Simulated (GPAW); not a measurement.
# The Se K edge of CuSe₂

CuSe₂ in the orthorhombic space group Pnnm, a = 5.025 Å, b = 6.194 Å and c = 3.745 Å. Nearest to the absorbing atom are one Se at 2.33 Å and three Cu at 2.56 Å. GPAW gave the spectrum, with LDA and dipole transitions into the empty bands. One of the 24 atoms of the repeated cell carries a core hole, and the excited electron sits in the lowest empty state. Each line is drawn as a Gaussian of 2.33 eV full width that widens to 3.5 eV at 25 eV.

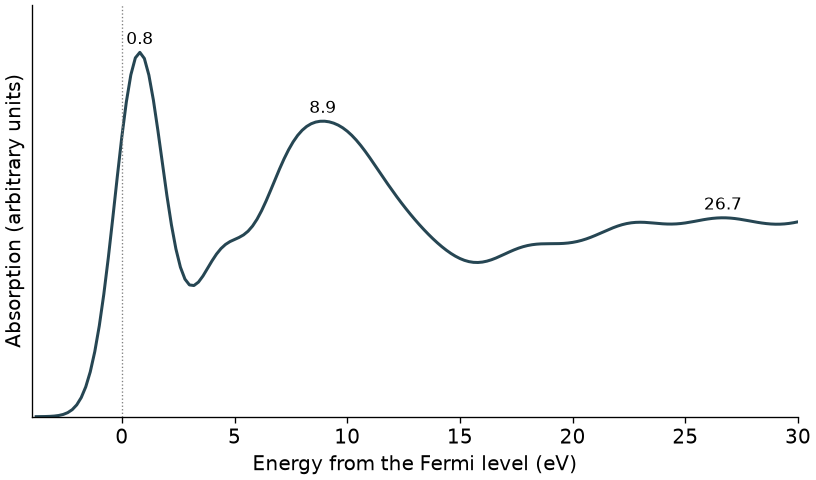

The curve maps the empty p states around the Se atom, as the electron comes from a 1s level. The strongest maximum lies 0.8 eV above the Fermi level, with others at 8.9 eV and 26.7 eV. It climbs through half its greatest height at −0.5 eV. Only 8.0 Å part a hole from its images, so a larger cell could change the shape somewhat.

Unless a measurement is named, the values are calculated.

Wall times of the underlying runs (GPAW, LDA, CuSe2, cutoff 430 eV), all on 4 MPI ranks of Intel Xeon Platinum 8559C (Emerald Rapids), shared host:

| run | atoms | k-mesh | spectrum's k-mesh | empty bands | core hole | wall time |
| --- | --- | --- | --- | --- | --- | --- |
| SCF | 6 | 5×4×7 | – | – | – | 18 s |
| core-level spectrum | 24 | 3×3×3 | 3×3×3 | 279 | XCH | 10 min |
